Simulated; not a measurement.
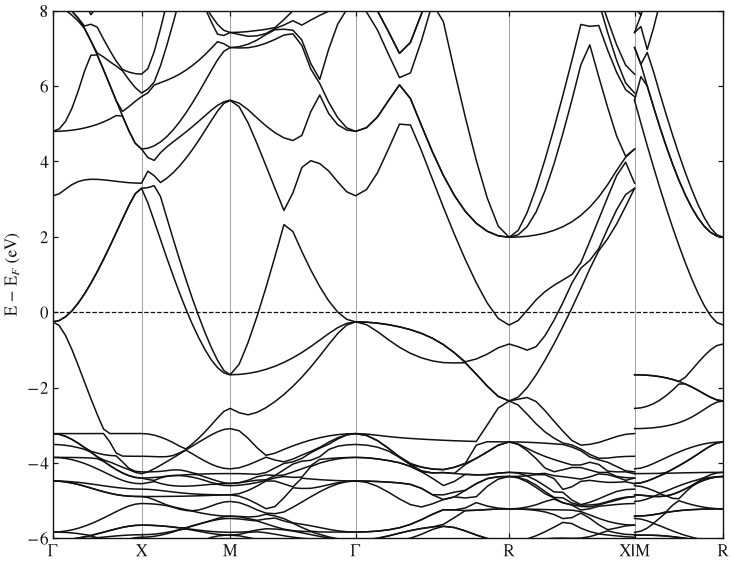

Band structure. Energies are counted from the Fermi level.

System: Ag3In, space group Pm-3m, 4 atoms in the cell.

```cif
data_structure
_symmetry_space_group_name_H-M 'Pm-3m'
_symmetry_Int_Tables_number 221
_cell_length_a 4.1440
_cell_length_b 4.1440
_cell_length_c 4.1440
_cell_angle_alpha 90.000
_cell_angle_beta 90.000
_cell_angle_gamma 90.000
_cell_volume 71.16
loop_
_atom_site_label
_atom_site_type_symbol
_atom_site_symmetry_multiplicity
_atom_site_Wyckoff_symbol
_atom_site_fract_x
_atom_site_fract_y
_atom_site_fract_z
_atom_site_occupancy
In1 In 1 a 0.00000 0.00000 0.00000 1
Ag1 Ag 3 c 0.50000 0.50000 0.00000 1
```

PBEsol, built-in PAW, no spin polarisation, no spin-orbit coupling, 7×7×7 k mesh, 420 eV cutoff, Fermi-Dirac smearing of 0.05 eV.

### Is there a gap at the Fermi level?

A metal: 3 bands cross the Fermi level along this path.

### On which lines of the path do bands cross the Fermi level?

Bands cross the Fermi level on every line of the path.

Spin-orbit coupling is left out, which matters for In. The PAW data sets were made with another functional.

Time and hardware: the PBEsol band structure behind this (4 atoms in its input) took 7.9 s (wall time) on 2 threads of Arm Neoverse V2, with a peak memory of 0.42 GiB. Command: `dft run input.yaml --threads 2 --pin off --max-ram 5632MiB --backend cpu --events-out ev --progress --plain --runs-dir out`. The host was shared, and the program was a development build.
